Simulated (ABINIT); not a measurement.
# Run report: LuAs, positron calculation (part 1 of 2)

The run: positron calculation of LuAs (Fm-3m, 2 atoms in the cell). Method and program: Kohn-Sham DFT of a periodic cell, LDA, JTH PAW LDA v2.0, no spin polarisation (ABINIT 10.8.3).

The structure derives from a Materials Project entry.

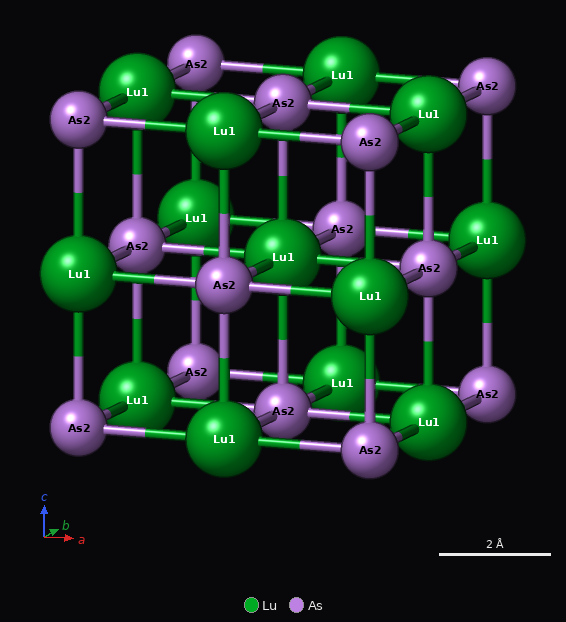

The structure as given in the input (ball-and-stick view of the cell 4 times as large as that of the calculation, set on its symmetry axes, seen slightly off an axis; atoms are numbered from 1 in the order of the input). An atom can appear more than once, as a periodic image.

### Input file
```
ndtset 2

pp_dirpath "./"
pseudos "Lu.LDA_PW-JTH.xml, As.LDA_PW-JTH.xml"

acell 3*1.0 Angstrom
rprim
     0.0000000000     2.8381907470     2.8381907470
     2.8381907470     0.0000000000     2.8381907470
     2.8381907470     2.8381907470     0.0000000000
ntypat 2
znucl 71 33
natom 2
typat 1 2
xred
            1/2            1/2            1/2
            0.0            0.0            0.0

ecut 17.0
pawecutdg 34.0

ixc 7

nstep 80

iomode 3
prteig 0
prtebands 0
prtwf 0

kptopt1 1
ngkpt1 6 6 6
nshiftk1 1
shiftk1 0.0 0.0 0.0
nband1 24
occopt1 3
tsmear1 0.05 eV
tolvrs1 1.0e-10
prtden1 1

positron2 1
ixcpositron2 11
getden2 1
kptopt2 0
nkpt2 1
kpt2 0.0 0.0 0.0
nband2 1
occopt2 2
occ2 1.0
posocc2 1.0
toldfe2 1.0e-7
nline2 10
nnsclo2 2
optforces2 0
optstress2 0
prtden2 0
```

Launch command:
```bash
abinit run.abi > log 2>&1
```

### Log
```
.Version 10.8.3 of ABINIT
 DATASET    1 : space group Fm -3 m (#225); Bravais cF (face-center cubic)
================================================================================
 Values of the parameters that define the memory need for DATASET  1.
     intxc =       0    ionmov =       0      iscf =      17    lmnmax =      32
     lnmax =       8     mgfft =      30  mpssoang =       4    mqgrid =    3001
     natom =       2  nloc_mem =       2    nspden =       1   nspinor =       1
    nsppol =       1      nsym =      48    n1xccc =       1    ntypat =       2
    occopt =       3   xclevel =       1
       mpw =        1044          nfft =       27000          nkpt =          16
 PAW method is used; the additional fine FFT grid is defined by:
   mgfftf=        40    nfftf =     64000
================================================================================
================================================================================

 DATASET    2 : space group Fm -3 m (#225); Bravais cF (face-center cubic)
================================================================================
 Values of the parameters that define the memory need for DATASET  2.
     intxc =       0    ionmov =       0      iscf =      17    lmnmax =      32
     lnmax =       8     mgfft =      30  mpssoang =       4    mqgrid =    3001
     natom =       2  nloc_mem =       2    nspden =       1   nspinor =       1
    nsppol =       1      nsym =      48    n1xccc =       1    ntypat =       2
    occopt =       2   xclevel =       1
       mpw =         519          nfft =       27000          nkpt =           1
 PAW method is used; the additional fine FFT grid is defined by:
   mgfftf=        40    nfftf =     64000
================================================================================
================================================================================

--------------------------------------------------------------------------------
------------- Echo of variables that govern the present computation ------------
--------------------------------------------------------------------------------
 -outvars: echo values of preprocessed input variables --------
            acell      1.8897261259E+00  1.8897261259E+00  1.8897261259E+00 Bohr
              amu      1.74967000E+02  7.49215900E+01
             ecut      1.70000000E+01 Hartree
           getden1          0
           getden2          1
              ixc           7
      ixcpositron1          1
      ixcpositron2         11
           jdtset        1    2
           kptopt1          1
           kptopt2          0
         kptrlatt        6    0    0      0    6    0      0    0    6
          kptrlen1     4.55099853E+01
          kptrlen2     3.00000000E+01
            natom           2
            nband1         24
            nband2          1
           ndtset           2
            ngfft          30      30      30
          ngfftdg          40      40      40
             nkpt1         16
             nkpt2          1
            nline1          4
            nline2         10
           nnsclo1          0
           nnsclo2          2
            nstep          80
             nsym          48
           ntypat           2
           occopt1          3
           occopt2          2
        optforces1          2
        optforces2          0
        optstress1          1
        optstress2          0
        pawecutdg      3.40000000E+01 Hartree
         positron1          0
         positron2          1
           prtden1          1
           prtden2          0
        prtebands           0
           prteig           0
            prtwf           0
            rprim      0.0000000000E+00  2.8381907470E+00  2.8381907470E+00
                       2.8381907470E+00  0.0000000000E+00  2.8381907470E+00
                       2.8381907470E+00  2.8381907470E+00  0.0000000000E+00
           shiftk1     0.00000000E+00  0.00000000E+00  0.00000000E+00
           shiftk2     5.00000000E-01  5.00000000E-01  5.00000000E-01
          spgroup         225
           toldfe1     0.00000000E+00 Hartree
           toldfe2     1.00000000E-07 Hartree
           tolvrs1     1.00000000E-10
           tolvrs2     0.00000000E+00
           tsmear1     1.83746611E-03 Hartree
           tsmear2     1.00000000E-02 Hartree
            typat      1  2
           useylm           1
           xangst      2.8381907470E+00  2.8381907470E+00  2.8381907470E+00
                       0.0000000000E+00  0.0000000000E+00  0.0000000000E+00
            xcart      5.3634032049E+00  5.3634032049E+00  5.3634032049E+00
                       0.0000000000E+00  0.0000000000E+00  0.0000000000E+00
             xred      5.0000000000E-01  5.0000000000E-01  5.0000000000E-01
                       0.0000000000E+00  0.0000000000E+00  0.0000000000E+00
            znucl       71.00000   33.00000

================================================================================

 chkinp: Checking input parameters for consistency, jdtset=   1.

 chkinp: Checking input parameters for consistency, jdtset=   2.

================================================================================
== DATASET  1 ==================================================================

--- !DatasetInfo
iteration_state: {dtset: 1, }
dimensions: {natom: 2, nkpt: 16, mband: 24, nsppol: 1, nspinor: 1, nspden: 1, mpw: 1044, }
cutoff_energies: {ecut:  17.0, pawecutdg:  34.0, }
electrons: {nelect:   4.00000000E+01, charge:   0.00000000E+00, occopt:   3.00000000E+00, tsmear:   1.83746611E-03, }
meta: {optdriver: 0, ionmov: 0, optcell: 0, iscf: 17, paral_kgb: 0, }
...

 Exchange-correlation functional for the present dataset will be:
  LDA: Perdew-Wang 92 LSD fit to Ceperley-Alder data - ixc=7
  J.P.Perdew and Y.Wang, PRB 45, 13244 (1992)

 Real(R)+Recip(G) space primitive vectors, cartesian coordinates (Bohr,Bohr^-1):
 R(1)=  0.0000000  5.3634032  5.3634032  G(1)= -0.0932244  0.0932244  0.0932244
 R(2)=  5.3634032  0.0000000  5.3634032  G(2)=  0.0932244 -0.0932244  0.0932244
 R(3)=  5.3634032  5.3634032  0.0000000  G(3)=  0.0932244  0.0932244 -0.0932244
 Unit cell volume ucvol=  3.0856832E+02 bohr^3
 Angles (23,13,12)=  6.00000000E+01  6.00000000E+01  6.00000000E+01 degrees

 Coarse grid specifications (used for wave-functions):

 getcut: wavevector=  0.0000  0.0000  0.0000  ngfft=  30  30  30
         ecut(hartree)=     17.000   => boxcut(ratio)=   2.13333

 Fine grid specifications (used for densities):

 getcut: wavevector=  0.0000  0.0000  0.0000  ngfft=  40  40  40
         ecut(hartree)=     34.000   => boxcut(ratio)=   2.00909

--- Pseudopotential description ------------------------------------------------
- pspini: atom type   1  psp file is ./Lu.LDA_PW-JTH.xml
 Pseudopotential format is: paw10
 basis_size (lnmax)=  8 (lmn_size= 32), orbitals=   0   0   1   1   2   2   3   3
 Spheres core radius: rc_sph= 2.50723334
 Shapefunction is SIN type: shapef(r)=[sin(pi*r/rshp)/(pi*r/rshp)]**2
 Radius for shape functions =  2.31030136
 Compensation charge density is not taken into account in XC energy/potential

- pspini: atom type   2  psp file is ./As.LDA_PW-JTH.xml
 Pseudopotential format is: paw10
 basis_size (lnmax)=  6 (lmn_size= 18), orbitals=   0   0   1   1   2   2
 Spheres core radius: rc_sph= 2.10391912
 Shapefunction is BESSEL type: shapef(r,l)=aa(1,l)*jl(q(1,l)*r)+aa(2,l)*jl(q(2,l)*r)
 Radius for shape functions =  1.70360438
 Compensation charge density is not taken into account in XC energy/potential

   3.84346323E+03                                ecore*ucvol(ha*bohr**3)
--------------------------------------------------------------------------------

================================================================================

--- !BeginCycle
iteration_state: {dtset: 1, }
solver: {iscf: 17, nstep: 80, nline: 4, wfoptalg: 10, }
tolerances: {tolvrs: 1.00E-10, }
...

     iter   Etot(hartree)      deltaE(h)  residm     nres2
 ETOT  1  -386.27198229977    -3.863E+02 2.231E+01 4.206E+01
 ETOT  2  -392.53554087198    -6.264E+00 6.182E-01 1.499E+01
 ETOT  3  -393.00854708569    -4.730E-01 2.514E+01 7.600E+01
 ETOT  4  -392.37591193601     6.326E-01 3.378E-01 8.976E+00
 ETOT  5  -392.37905290630    -3.141E-03 1.733E-01 3.604E+00
 ETOT  6  -392.37712658028     1.926E-03 2.814E-01 4.040E-01
 ETOT  7  -392.36843428384     8.692E-03 9.197E-02 2.549E-02
 ETOT  8  -392.36858848508    -1.542E-04 6.637E-03 3.945E-03
 ETOT  9  -392.36914497244    -5.565E-04 1.056E-02 6.414E-03
 ETOT 10  -392.36911653379     2.844E-05 1.157E-03 2.972E-03
 ETOT 11  -392.36910316894     1.336E-05 4.019E-03 5.907E-05
 ETOT 12  -392.36912003051    -1.686E-05 6.976E-04 2.295E-05
 ETOT 13  -392.36912103043    -9.999E-07 1.213E-03 2.905E-06
 ETOT 14  -392.36912112119    -9.076E-08 8.245E-04 6.927E-07
 ETOT 15  -392.36912113726    -1.607E-08 1.337E-03 2.037E-07
 ETOT 16  -392.36912114150    -4.237E-09 6.336E-04 5.747E-08
 ETOT 17  -392.36912114395    -2.455E-09 9.565E-04 3.764E-08
 ETOT 18  -392.36912114385     9.624E-11 3.532E-04 8.683E-09
 ETOT 19  -392.36912114377     7.975E-11 5.124E-04 9.661E-10
 ETOT 20  -392.36912114379    -1.330E-11 1.652E-04 1.206E-10
 ETOT 21  -392.36912114379    -2.387E-12 2.395E-04 2.964E-11

 At SCF step   21       nres2   =  2.96E-11 < tolvrs=  1.00E-10 =>converged.

 Cartesian components of stress tensor (hartree/bohr^3)
  sigma(1 1)=  1.80184837E-04  sigma(3 2)=  0.00000000E+00
  sigma(2 2)=  1.80184837E-04  sigma(3 1)=  0.00000000E+00
  sigma(3 3)=  1.80184837E-04  sigma(2 1)=  0.00000000E+00

--- !ResultsGS
iteration_state: {dtset: 1, }
comment   : Summary of ground state results
lattice_vectors:
- [  0.0000000,   5.3634032,   5.3634032, ]
- [  5.3634032,   0.0000000,   5.3634032, ]
- [  5.3634032,   5.3634032,   0.0000000, ]
lattice_lengths: [   7.58500,    7.58500,    7.58500, ]
lattice_angles: [ 60.000,  60.000,  60.000, ] # degrees, (23, 13, 12)
lattice_volume:   3.0856832E+02
convergence: {deltae: -2.387E-12, res2:  2.964E-11, residm:  2.395E-04, diffor: null, }
etotal    :  -3.92369121E+02
entropy   :   0.00000000E+00
fermie    :   2.29956859E-01
cartesian_stress_tensor: # hartree/bohr^3
- [  1.80184837E-04,   0.00000000E+00,   0.00000000E+00, ]
- [  0.00000000E+00,   1.80184837E-04,   0.00000000E+00, ]
- [  0.00000000E+00,   0.00000000E+00,   1.80184837E-04, ]
pressure_GPa:  -5.3012E+00
xred      :
- [  5.0000E-01,   5.0000E-01,   5.0000E-01, Lu]
- [  0.0000E+00,   0.0000E+00,   0.0000E+00, As]
cartesian_forces: # hartree/bohr
- [ -0.00000000E+00,  -0.00000000E+00,  -0.00000000E+00, ]
- [ -0.00000000E+00,  -0.00000000E+00,  -0.00000000E+00, ]
force_length_stats: {min:   0.00000000E+00, max:   0.00000000E+00, mean:   0.00000000E+00, }
...

 Integrated electronic density in atomic spheres:
 ------------------------------------------------
 Atom  Sphere_radius  Integrated_density
    1        2.50723         22.68473348
    2        2.10392         12.79272174

================================================================================

 ----iterations are completed or convergence reached----
```
